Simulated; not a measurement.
**Run report: GaN, single-point calculation**

- system: GaN (F-43m, 2 atoms in the cell)
- method: DFT, PBE, plane waves, PAW, no spin polarisation

The structure was made by swapping elements on the sites of another compound; it need not be a known phase. Figures and captions count atoms from 1; the log counts them from 0 in places.

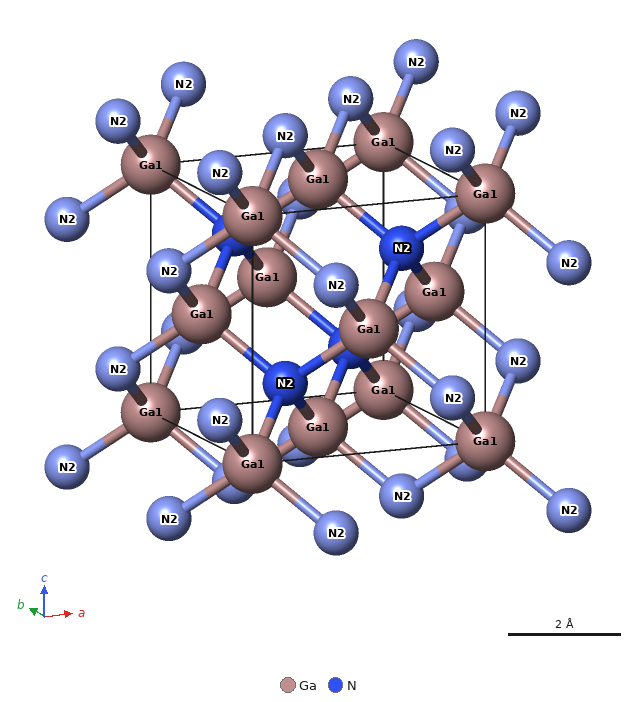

*The structure as given in the input (ball-and-stick view of the cell 4 times as large as that of the calculation, set on its symmetry axes, seen slightly off an axis; neighbours outside the cell are drawn fainter; atoms are numbered from 1 in the order of the input).*

Near neighbours in the crystal (not all of them lie inside the picture): Ga has 4 N at 1.97 Å; N has 4 Ga at 1.97 Å.

### Input
```yaml
crystal:
  lattice:
    - [0.0, 2.2742897804, 2.2742897804]
    - [2.2742897804, 0.0, 2.2742897804]
    - [2.2742897804, 2.2742897804, 0.0]
  atoms:
    - { symbol: Ga, position: [0.0, 0.0, 0.0] }
    - { symbol: "N", position: [0.75, 0.75, 0.75] }
basis:
  ecutwfc: 420
kpoints:
  mp_grid: { grid: [10, 10, 10] }
hamiltonian:
  xc: pbe
scf:
  occupations: { method: methfessel_paxton, width: 0.1 }
  algorithm: density_mixing
output:
  forces: true
  eigenvalues: true
  stress: true
```

Run as:
```bash
dft run input.yaml --threads 1 --pin off --max-ram 2560MiB --backend cpu --events-out ev --progress --plain --runs-dir out
```

### What the program printed
```
Engine: dft, x86_64-unknown-linux-gnu
Pseudopotentials: kind: paw
Pseudopotential: Ga, paw, valence charge 13, recommended cutoff 420 eV (normal), Ga.paw
Pseudopotential: N, paw, valence charge 5, recommended cutoff 420 eV (normal), N.paw
Functional definition: PBE
  parameter kappa = 0.804
  parameter beta = 0.06672455060314922
  exchange = pbe_x(kappa = kappa, mu = beta*pi^2/3)
  correlation = pbe_c(beta = beta)
Crystal: 2 atoms, lattice volume = 23.527 Å³
Basis set: ecut = 420 eV, 459 PW (Γ), exchange–correlation on 48×48×48 points (8 copies of the dense FFT grid, shifted against one another)
Bands: 13, of which v1, the nominal top of the filled ones, is band 9 counted from 1 (8 counted from 0)
Symmetry: 24 space group operations
Space group: F-43m (ITA 216), of the structure as read, at distance tolerance 2.9e-5 Å
k-points: 47 of 1000 (time reversal used)
Non-local potential: Ga, projectors of the file, l = 0: 2, l = 1: 2, l = 2: 3, l = 3: 1
Non-local potential: N, projectors of the file, l = 0: 2, l = 1: 2, l = 2: 1
PAW form: soft (Blöchl's): semilocal exchange-correlation on the pseudo side does not see the compensation charge
PAW one-centre angular grid: Ga, 590 points (default); XC on 64 Gauss nodes
PAW one-centre angular grid: N, 110 points (default); XC on 64 Gauss nodes
Initial density: superposition of atomic densities (neutral atoms: chi_scale 0, normalization atom), corrected by the library's trained network
Initial wavefunctions: pseudopotential atomic-orbital guess
Functional: x = pbe(κ = 0.804, μ = 0.2195149727645171), c = pbe(β = 0.06672455060314922)
SCF iter   1: F=—  HF=-4167.907606 eV  |F-HF|=—  |Δ(HF+E_count)|=         —  Δρ=6.61e-4  dr2=4.95e-5  ethr=1.77e-3  ⟨swp⟩=4.7  Hψ=3107  notcnv=0
preconditioner: auto → none  [insulator: Δε(μ)=1.536 eV  Ē_g=18.542 eV  σ=0.100 eV  W_gap=1.00  n_scr=8 (ndim 8)  ℏωp=32.5 eV  f_vac=0.002  D(μ)=-0.00/eV (n_scr^D=0)  ε∞_Penn≈4.1]
SCF iter   2: F=—  HF=-4167.907888 eV  |F-HF|=—  |Δ(HF+E_count)|=   2.82e-4  S|Δr|=    0.00e0  Δρ=3.62e-4  dr2=1.35e-5  ethr=2.75e-7  ⟨swp⟩=2.5  Hψ=1441  notcnv=0
SCF iter   3: F=—  HF=-4167.907933 eV  |F-HF|=—  |Δ(HF+E_count)|=   4.43e-5  S|Δr|=    0.00e0  Δρ=1.11e-4  dr2=1.10e-6  ethr=7.50e-8  ⟨swp⟩=2.0  Hψ=1034  notcnv=0
SCF iter   4: F=—  HF=-4167.907936 eV  |F-HF|=—  |Δ(HF+E_count)|=   3.01e-6  S|Δr|=    0.00e0  Δρ=2.85e-5  dr2=1.06e-7  ethr=6.08e-9  ⟨swp⟩=2.0  Hψ=1034  notcnv=0
SCF iter   5: F=-4167.907936 eV  HF=-4167.907936 eV  |F-HF|=2.89e-8  |Δ(HF+E_count)|=   1.03e-7  S|Δr|=    0.00e0  Δρ=1.14e-5  dr2=1.18e-8  ethr=5.56e-10  ⟨swp⟩=5.0  Hψ=2906  notcnv=0
SCF 1 converged in 5 iterations: F = -4167.907936 eV  dr2 = 1.18e-8
  greatest PAW one-centre occupation: 0.995 electrons in one spin orbital (limit 2), on the Ga atom at site 0 (counted from 0), in its partial waves of l = 2
```

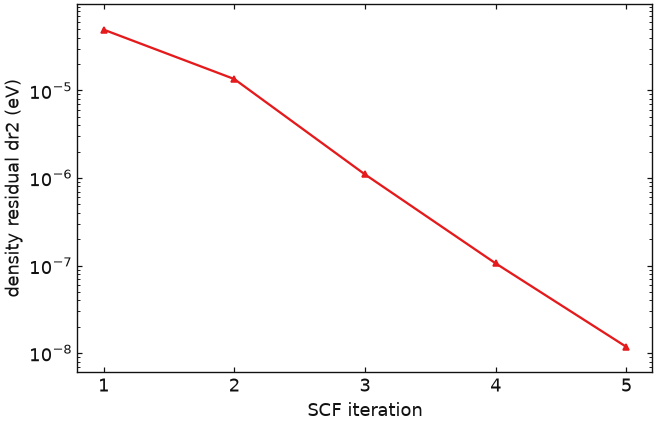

*Convergence of the self-consistent field: density residual dr2 against the SCF iteration.*

The residual falls at every step.

```
SCF converged after 5 iterations
Stability not checked: this state was not tested for a lower state beside it, because cold or Methfessel-Paxton smearing, or corrected tetrahedra, fill the levels in a way that the test cannot read (fill_not_monotonic; see scf.lower_state_search)
Free energy (F): -4167.907936 eV
Harris-Foulkes:  -4167.907936 eV  (|F-HF|=2.89e-8)
Internal energy: -4167.907936 eV  (E = F + TS)
E sigma→0 (E₀):  -4167.907936 eV
Fermi energy:    10.011126 eV
Step filling:    the computed levels leave a gap of 1.5404 eV = 15.4 smearing widths at the electron count; against every level under it full and every level over it empty, smearing changes F+E_penalty+E_count by +1.66e-27 meV and its σ→0 estimate by -4.79e-26 meV
--- Per-component energies (eV) ---
  E_band       = -12.278969
  E_kinetic    = 245.997857
  E_local      = -1971.497608  (includes V_loc(G=0)·N_el)
  E_nonlocal   = 474.231263
  E_hartree    = 905.009143
  E_xc         = -128.405206
  E_vxc        = -133.610627  (∫ρ·V_xc dr)
  E_paw        = -2120.319128  (= ΣΔE_a)
  E_vpaw       = -437.414648  (= ΣTr[D̂ρ^β])
  E_aug_tail   = 0.000031  (compensation charges beyond the density's cutoff)
  E_ewald      = -1572.924288
  E_smearing   = 0.000000  (= −TS)
  E_closure    = 0.000000  (closes the sum)
  Σ components = -4167.907936   (vs F -4167.907936, Δ=0.00e0)
--- Forces (eV/Å), atoms counted from 1 ---
  atom   1  Ga    -0.00000000     0.00000000    -0.00000000
  atom   2  N      0.00000000    -0.00000000     0.00000000
  max |Σ_I F_I| component: 3.70e-17 eV/Å
--- Stress (GPa, compression-positive) ---
       -0.007328      -0.000000      -0.000000
        0.000000      -0.007328       0.000000
        0.000000       0.000000      -0.007328
  P = ⅓ Tr σ = -0.0073 GPa (-0.073 kbar)
--- Band table (eV; the first three rows and the last of 47) ---
  k-point 0: bands = ["-6.4637", "-4.2281", "-4.2281", "-4.2281", "-3.9377", "-3.9377", "9.2373", "9.2373", "9.2373", "10.7777", "19.3754", "19.3754", "19.3754"]
  k-point 1: bands = ["-6.3613", "-4.2157", "-4.2157", "-4.1862", "-3.9388", "-3.9388", "8.1248", "9.1341", "9.1341", "11.6588", "18.8783", "19.5327", "19.5327"]
  k-point 2: bands = ["-6.1088", "-4.1868", "-4.1868", "-4.0138", "-3.9376", "-3.9376", "6.3514", "8.8811", "8.8811", "12.7313", "18.1053", "19.7889", "19.7889"]
  k-point 46: bands = ["-5.5224", "-4.0960", "-4.0597", "-3.9393", "-3.9124", "-2.0065", "3.5911", "5.7655", "5.8084", "15.0134", "17.1746", "19.7348", "20.2987"]
```

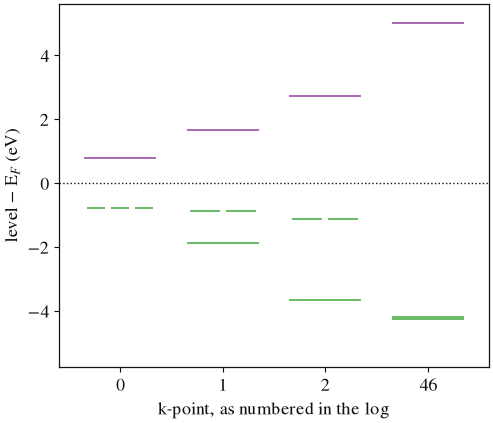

*Kohn–Sham levels near the Fermi level (dotted) at the few k-points that the log prints; levels within 0.02 eV of each other stand side by side.*

Among these points the highest filled and lowest empty levels are 1.54 eV apart, which is the gap on the mesh.

### Results in brief

```tsv
quantity	value
outcome	converged
space group (tolerance 0.01 Å)	F-43m (216)
electrons treated	18
free energy	−4167.9079 eV
Fermi energy	10.011 eV
gap on the k-point mesh	1.54 eV
pressure	−0.01 GPa
largest force (length of the vector)	under 0.001 eV/Å
hardware	1 thread of Intel Xeon @ 2.70GHz, 189 GiB of memory available, shared host
wall time	1.3 s
peak memory	0.31 GiB
```

### Notes

Settings chosen away from the usual ones: scf.algorithm set to density_mixing; scf.occupations.method set to methfessel_paxton (from gaussian); scf.occupations.width set to 0.1 (from 0.02).
